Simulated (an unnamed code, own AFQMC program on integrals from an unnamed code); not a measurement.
# AlBH2 (singlet): quantum Monte Carlo beside coupled cluster at distance B1–Al2 = 2.055 Å, cc-pVDZ

Aim: compute AlBH2 (singlet) with auxiliary-field quantum Monte Carlo on the same integrals as coupled cluster, and set the energies side by side.

Program: unnamed code, Gaussian basis, and an in-house AFQMC program on its integrals; all values are calculated. Level of theory: cc-pVDZ, frozen cores. These are calculated values, not measurements.

Plan: PBE (unrestricted); r2SCAN (unrestricted); PBE0 (unrestricted); B3LYP (unrestricted); wB97M-V (unrestricted); B2PLYP (unrestricted); CCSD(T) on RHF; CCSDT(Q) on RHF; Phaseless AFQMC, CISD trial on RHF; Phaseless AFQMC, single-determinant trial on RHF; Free-projection AFQMC, CISD trial on RHF; Free-projection AFQMC, CISD trial on RHF; Phaseless AFQMC, first-order trial on RHF; UHF; CCSD(T) on UHF; CCSDT(Q) on UHF; Phaseless AFQMC, CISD trial on UHF; Phaseless AFQMC, single-determinant trial on UHF; Free-projection AFQMC, CISD trial on UHF; Free-projection AFQMC, CISD trial on UHF; Phaseless AFQMC, first-order trial on UHF.

2 further runs of the same task are left out: 2 that didn't finish.

**1. The geometry**

The geometry derives from a PBE0/def2-TZVP stationary point (not a proven minimum). One bond is set to the value named and the two fragments are kept rigid.

4 atoms, charge 0, spin multiplicity 1.

Atoms are counted from 1 here; the program's logs count them from 0.

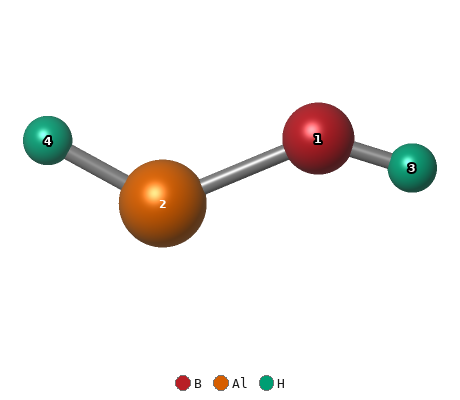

The geometry (boron red, aluminium orange, hydrogen teal); atoms are numbered from 1 in the order of the file.

**2. PBE (unrestricted)**

The input, in.yaml:

```yaml
crystal:
  periodic: [false, false, false]
  atoms:
    - {symbol: B, position_ang: [0.000000, -0.236580, 1.427367]}
    - {symbol: Al, position_ang: [0.000000, 0.116336, -0.597031]}
    - {symbol: H, position_ang: [0.000000, 0.366780, 2.461377]}
    - {symbol: H, position_ang: [0.000000, -0.943450, -1.789164]}
basis:
  gaussian: {orbitals: cc-pVDZ}
magnetization: {spin_polarized: true, initial_magnetization: 0}
hamiltonian: {xc: {name: PBE}}
output: {orbitals: {seedname: orbitals}}
```

The run is started by

```console
dft run in.yaml --threads 1 --pin off --events-out ev --progress --plain --max-ram 1382MiB
```

The program printed, cut to the lines that bear on the results:

```text
Functional definition: PBE
  name "PBE"
  cite "Perdew, Burke & Ernzerhof, Phys. Rev. Lett. 77, 3865 (1996) doi:10.1103/PhysRevLett.77.3865"
  parent pbe
[...]
523 factors; their error is unknown
[...]
mean field -7296.63041899 eV, -268.1462220641 hartree, gradient 2.1e-5 eV, S^2 0.766063; 13 other end points of the search recorded, 0 dependent functions left out
reference -7296.63045355 eV, -268.1462233343 hartree; 10, 10 occupied and 32, 32 virtual orbitals, 523 factors
Total energy: -7296.63045355 eV, -268.1462233343 hartree
```

Wall time 4.8 s (1 thread of Intel Xeon Platinum 8488C (Sapphire Rapids), shared host).

From the report: ⟨S²⟩ of the determinant 0.766 (pure singlet: 0.00). The determinant is far from a pure spin state, so its energy mixes those of several spin states (harmless only where they are near-degenerate, as at dissociation).

**3. r2SCAN (unrestricted)**

Edit in.yaml of step 2 so:

```diff
@@ -10,3 +10,2 @@
 magnetization: {spin_polarized: true, initial_magnetization: 0}
-hamiltonian: {xc: {name: PBE}}
-output: {orbitals: {seedname: orbitals}}
+hamiltonian: {xc: {name: r2SCAN}}
```

Same command.

The program printed, cut to the lines that bear on the results:

```text
Functional definition: r2SCAN
  name "r2SCAN"
  cite "Furness, Kaplan, Ning, Perdew & Sun, J. Phys. Chem. Lett. 11, 8208 (2020) doi:10.1021/acs.jpclett.0c02405"
  cite "Furness, Kaplan, Ning, Perdew & Sun, J. Phys. Chem. Lett. 11, 9248 (2020) doi:10.1021/acs.jpclett.0c03077"
  parent r2scan
[...]
523 factors; their error is unknown
[...]
mean field -7300.42493688 eV, -268.2856680246 hartree, gradient 1.2e-5 eV, S^2 0.866582; 15 other end points of the search recorded, 0 dependent functions left out
reference -7300.42495019 eV, -268.2856685137 hartree; 10, 10 occupied and 32, 32 virtual orbitals, 523 factors
Total energy: -7300.42495019 eV, -268.2856685137 hartree
```

Wall time 10 s (1 thread of Intel Xeon Platinum 8488C (Sapphire Rapids), shared host).

From the report: ⟨S²⟩ of the determinant 0.867 (pure singlet: 0.00). The determinant is far from a pure spin state, so its energy mixes those of several spin states (harmless only where they are near-degenerate, as at dissociation).

**4. PBE0 (unrestricted)**

Edit in.yaml of step 3 so:

```diff
@@ -10,2 +10,3 @@
 magnetization: {spin_polarized: true, initial_magnetization: 0}
-hamiltonian: {xc: {name: r2SCAN}}
+hamiltonian: {xc: {name: PBE0}}
+output: {orbitals: {seedname: orbitals}}
```

Same command.

The program printed, cut to the lines that bear on the results:

```text
Functional definition: PBE0
  name "PBE0"
  cite "Adamo & Barone, J. Chem. Phys. 110, 6158 (1999) doi:10.1063/1.478522"
  cite "Perdew, Burke & Ernzerhof, Phys. Rev. Lett. 77, 3865 (1996) doi:10.1103/PhysRevLett.77.3865"
  parent pbe
[...]
401 factors; integrals over basis functions are off by at most 1.1e-3 eV
[...]
mean field -7297.43201849 eV, -268.1756803025 hartree, gradient 5.7e-6 eV, S^2 0.789596; 10 other end points of the search recorded, 0 dependent functions left out
reference -7297.43204445 eV, -268.1756812564 hartree; 10, 10 occupied and 32, 32 virtual orbitals, 401 factors
Total energy: -7297.43204445 eV, -268.1756812564 hartree
```

Run time: 4.1 s. Hardware: 1 thread of Intel Xeon Platinum 8488C (Sapphire Rapids), shared host.

From the report: ⟨S²⟩ of the determinant 0.790 (pure singlet: 0.00). The determinant is far from a pure spin state, so its energy mixes those of several spin states (harmless only where they are near-degenerate, as at dissociation).

**5. B3LYP (unrestricted)**

Edit in.yaml of step 4 so:

```diff
@@ -10,3 +10,2 @@
 magnetization: {spin_polarized: true, initial_magnetization: 0}
-hamiltonian: {xc: {name: PBE0}}
-output: {orbitals: {seedname: orbitals}}
+hamiltonian: {xc: {name: B3LYP}}
```

Same command.

The program printed, cut to the lines that bear on the results:

```text
Functional definition: B3LYP
  name "B3LYP"
  cite "Stephens, Devlin, Chabalowski & Frisch, J. Phys. Chem. 98, 11623 (1994) doi:10.1021/j100096a001"
  cite "Becke, Phys. Rev. A 38, 3098 (1988) doi:10.1103/PhysRevA.38.3098"
  cite "Lee, Yang & Parr, Phys. Rev. B 37, 785 (1988) doi:10.1103/PhysRevB.37.785"
  cite "Vosko, Wilk & Nusair, Can. J. Phys. 58, 1200 (1980) doi:10.1139/p80-159"
[...]
401 factors; integrals over basis functions are off by at most 1.1e-3 eV
[...]
mean field -7302.39035877 eV, -268.3578959467 hartree, gradient 6.1e-6 eV, S^2 0.693490; 12 other end points of the search recorded, 0 dependent functions left out
reference -7302.39056802 eV, -268.3579036366 hartree; 10, 10 occupied and 32, 32 virtual orbitals, 401 factors
Total energy: -7302.39056802 eV, -268.3579036366 hartree
```

It took 5.5 s on 1 thread of Intel Xeon Platinum 8488C (Sapphire Rapids), shared host.

From the report: ⟨S²⟩ of the determinant 0.693 (pure singlet: 0.00). The determinant is far from a pure spin state, so its energy mixes those of several spin states (harmless only where they are near-degenerate, as at dissociation).

**6. wB97M-V (unrestricted)**

Edit in.yaml of step 5 so:

```diff
@@ -10,2 +10,3 @@
 magnetization: {spin_polarized: true, initial_magnetization: 0}
-hamiltonian: {xc: {name: B3LYP}}
+hamiltonian: {xc: {name: wB97M-V}}
+output: {orbitals: {seedname: orbitals}}
```

Same command.

The program printed, cut to the lines that bear on the results:

```text
Functional definition: wB97M-V
  name "wB97M-V"
  cite "Mardirossian & Head-Gordon, J. Chem. Phys. 144, 214110 (2016) doi:10.1063/1.4952647"
  cite "Becke, J. Chem. Phys. 107, 8554 (1997) doi:10.1063/1.475007"
  cite "Vydrov & Van Voorhis, J. Chem. Phys. 133, 244103 (2010) doi:10.1063/1.3521275"
  # Of w^i u^j: cxij and so on, Table III.
[...]
  gx(w, u) = 1 - cx + cx01*u + cx10*w
[...]
401 factors; integrals over basis functions are off by at most 1.1e-3 eV
151 factors; integrals over basis functions are off by at most 1.8e-5 eV
[...]
mean field -7300.38900651 eV, -268.2843476077 hartree, gradient 5.5e-6 eV, S^2 0.406015; 7 other end points of the search recorded, 0 dependent functions left out
reference -7300.38904570 eV, -268.2843490480 hartree; 10, 10 occupied and 32, 32 virtual orbitals, 401 factors
Total energy: -7300.38904570 eV, -268.2843490480 hartree
```

Run time: 8.5 s. Hardware: 1 thread of Intel Xeon Platinum 8488C (Sapphire Rapids), shared host.

From the report: ⟨S²⟩ of the determinant 0.406 (pure singlet: 0.00).

**7. B2PLYP (unrestricted)**

Edit in.yaml of step 6 so:

```diff
@@ -10,3 +10,3 @@
 magnetization: {spin_polarized: true, initial_magnetization: 0}
-hamiltonian: {xc: {name: wB97M-V}}
-output: {orbitals: {seedname: orbitals}}
+hamiltonian: {xc: {name: B2PLYP}}
+correlation: {electrons: outside_noble_gas}
```

Same command.

The program printed, cut to the lines that bear on the results:

```text
Functional definition: B2PLYP
  name "B2PLYP"
  cite "Grimme, J. Chem. Phys. 124, 034108 (2006) doi:10.1063/1.2148954"
  cite "Becke, Phys. Rev. A 38, 3098 (1988) doi:10.1103/PhysRevA.38.3098"
  cite "Lee, Yang & Parr, Phys. Rev. B 37, 785 (1988) doi:10.1103/PhysRevB.37.785"
[...]
401 factors; integrals over basis functions are off by at most 1.1e-3 eV
[...]
mean field -7296.18025735 eV, -268.1296789290 hartree, gradient 2.3e-6 eV, S^2 0.787592; 12 other end points of the search recorded, 0 dependent functions left out
6 core orbitals not correlated: weight in the atoms' cores, before any rotation towards them, 1.000 or more for the frozen orbitals, at most 0.000 for the correlated occupied ones
reference -7296.18038997 eV, -268.1296838028 hartree; 4, 4 occupied and 32, 32 virtual orbitals, 401 factors
second order -4.22234109 eV of doubles, -0.00000000 eV of singles
Total energy: -7297.32042207 eV, -268.1715792095 hartree
```

Run time: 6 s. Hardware: 1 thread of Intel Xeon Platinum 8488C (Sapphire Rapids), shared host.

From the report: ⟨S²⟩ of the determinant 0.788 (pure singlet: 0.00). The determinant is far from a pure spin state, so its energy mixes those of several spin states (harmless only where they are near-degenerate, as at dissociation).

**8. CCSD(T) on RHF**

Edit in.yaml of step 7 so:

```diff
@@ -9,4 +9,3 @@
   gaussian: {orbitals: cc-pVDZ}
-magnetization: {spin_polarized: true, initial_magnetization: 0}
-hamiltonian: {xc: {name: B2PLYP}}
-correlation: {electrons: outside_noble_gas}
+magnetization: {spin_polarized: false}
+correlation: {method: ccsd_t, electrons: outside_noble_gas, hamiltonian_folder: ham}
```

Same command.

The program printed, cut to the lines that bear on the results:

```text
Functional definition: HF
  name "HF"
  cite "Fock, Z. Phys. 61, 126 (1930) doi:10.1007/BF01340294"
  parent pbe
[...]
401 factors; integrals over basis functions are off by at most 1.1e-3 eV
[...]
mean field -7282.16142876 eV, -267.6144964807 hartree, gradient 9.8e-7 eV, S^2 0.000000; 1 other end points of the search recorded, 0 dependent functions left out; unrestricted orbitals would lower it
[...]
reference -7282.16142876 eV, -267.6144964807 hartree; 4, 4 occupied and 32, 32 virtual orbitals, 401 factors
second order -3.67097360 eV of doubles, -0.00000000 eV of singles
cycle   1  -4.75212078 eV  change   -1.5e-5 eV  update   1.4e-3
[...]
cycle   9  -4.75208221 eV  change    2.0e-6 eV  update   1.5e-6
perturbative correction -0.20276988 eV, -0.0074516557 hartree
Total energy: -7287.11628085 eV, -267.7965839365 hartree
```

Wall time 0.51 s (1 thread of Intel Xeon Platinum 8488C (Sapphire Rapids), shared host).

From the report: correlation -4.9549 eV; T1 0.026; largest double amplitude 0.24.

This run also writes the integrals to the folder ham.

**9. CCSDT(Q) on RHF**

Edit in.yaml of step 8 so:

```diff
@@ -10,2 +10,2 @@
 magnetization: {spin_polarized: false}
-correlation: {method: ccsd_t, electrons: outside_noble_gas, hamiltonian_folder: ham}
+correlation: {method: ccsdt_q, electrons: outside_noble_gas}
```

Same command.

The program printed, cut to the lines that bear on the results:

```text
Functional definition: HF
  name "HF"
  cite "Fock, Z. Phys. 61, 126 (1930) doi:10.1007/BF01340294"
  parent pbe
[...]
769 factors; integrals over basis functions are off by at most 1.6e-7 eV
[...]
mean field -7282.16144959 eV, -267.6144972462 hartree, gradient 1.0e-6 eV, S^2 0.000000; 1 other end points of the search recorded, 0 dependent functions left out; unrestricted orbitals would lower it
[...]
reference -7282.16144959 eV, -267.6144972462 hartree; 4, 4 occupied and 32, 32 virtual orbitals, 769 factors
second order -3.67101131 eV of doubles, -0.00000000 eV of singles
cycle   1  -4.35167490 eV  change   -6.8e-1 eV  update   1.0e-1
[...]
cycle  21  -4.99699175 eV  change   -3.3e-7 eV  update   5.6e-7
perturbative correction -0.01570894 eV, -0.0005772928 hartree
Total energy: -7287.17415029 eV, -267.7987105989 hartree
```

Wall time 2.4 s (1 thread of Intel Xeon Platinum 8488C (Sapphire Rapids), shared host).

From the report: correlation -5.0127 eV; T1 0.027; largest double amplitude 0.28.

**10. Phaseless AFQMC, CISD trial on RHF**

It reads the integrals that the CCSD(T) run on this determinant wrote.

The run is started by

```console
afqmc ham --method phaseless --trial cisd --walkers 70 --populations 1 --least-time 40 --time-step 0.005 --steps-per-block 50 --equilibration-blocks 28 --max-blocks 300 --target-error 0.00034 --factor-cut 1e-05 --seed 4363 --release-times 0.24,0.51,0.99,1.62,2.4 --release-step 0.03 --release-every 4 --taylor-order 6
```

The program printed:

```text
orbitals 36  electrons 4 4  factors 270 of 401
reference energy -267.61449648 Eh
CCSD correlation -0.17463571 Eh in 13 cycles, weight of the determinant in the CISD state 0.8324
energy of the start -267.789132 Eh
 block  time / (1/Eh)  mean weight  energy / Eh
     1     0.250  0.9986  -267.786883
     2     0.500  1.0001  -267.787194
     3     0.750  0.9988  -267.788091
     4     1.000  0.9995  -267.789935
     5     1.250  1.0013  -267.793252
     6     1.500  0.9994  -267.791865
     7     1.750  1.0002  -267.790631
     8     2.000  1.0003  -267.791288
     9     2.250  1.0002  -267.790746
    10     2.500  1.0011  -267.794025
    17     4.250  0.9979  -267.797119
    25     6.250  0.9999  -267.798756
    33     8.250  1.0008  -267.790486
    41    10.250  0.9992  -267.798287
    49    12.250  1.0014  -267.794683
    57    14.250  1.0015  -267.795222
    65    16.250  0.9987  -267.798728
    73    18.250  1.0002  -267.797490
    81    20.250  1.0002  -267.795822
    89    22.250  1.0015  -267.805046
    97    24.250  1.0025  -267.809023
   105    26.250  0.9988  -267.794483
   113    28.250  1.0002  -267.799074
   121    30.250  0.9991  -267.795292
   129    32.250  1.0004  -267.799625
   137    34.250  1.0004  -267.800245
   145    36.250  0.9991  -267.800836
   153    38.250  0.9999  -267.795279
   161    40.250  0.9981  -267.796378
   169    42.250  0.9997  -267.806494
   177    44.250  1.0014  -267.799698
   185    46.250  1.0005  -267.802636
   193    48.250  1.0001  -267.800822
   201    50.250  1.0002  -267.797194
   209    52.250  0.9994  -267.796276
   217    54.250  1.0006  -267.801415
   225    56.250  1.0003  -267.795028
   233    58.250  1.0017  -267.797861
   241    60.250  1.0004  -267.800223
   249    62.250  1.0021  -267.798504
   257    64.250  1.0009  -267.793849
   265    66.250  0.9988  -267.794752
   273    68.250  0.9990  -267.801783
   281    70.250  0.9996  -267.799720
   289    72.250  1.0005  -267.795252
   297    74.250  0.9987  -267.796026
   305    76.250  0.9998  -267.799226
   313    78.250  0.9997  -267.794282
   321    80.250  0.9999  -267.790945
blocks merged  error / Eh  count
     1  0.000207  300
     2  0.000263  150
     4  0.000328  75
     8  0.000383  37
    16  0.000458  18
    32  0.000502  9
released: time / (1/Eh)  energy / Eh  error  mean overlap
  0.24  -267.797301  0.000558  1.0053
  0.51  -267.797525  0.000439  0.9987
  0.99  -267.797755  0.000508  0.9968
  1.62  -267.797884  0.000376  0.9991
  2.40  -267.799015  0.000558  0.9646
energy -267.797065 +/- 0.000458 Eh
```

Energy -7287.1294 ± 0.0125 eV. Caveats: constraint bias not in the error.

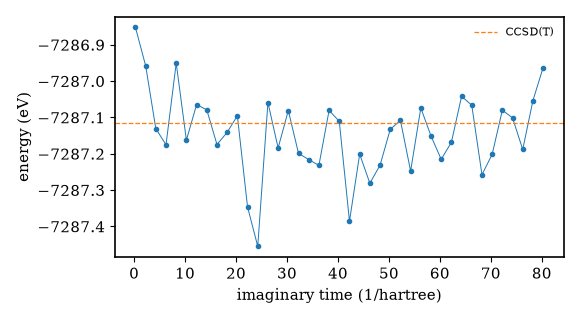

Block energies along the walk.

(Continued in part 2 of 3.)
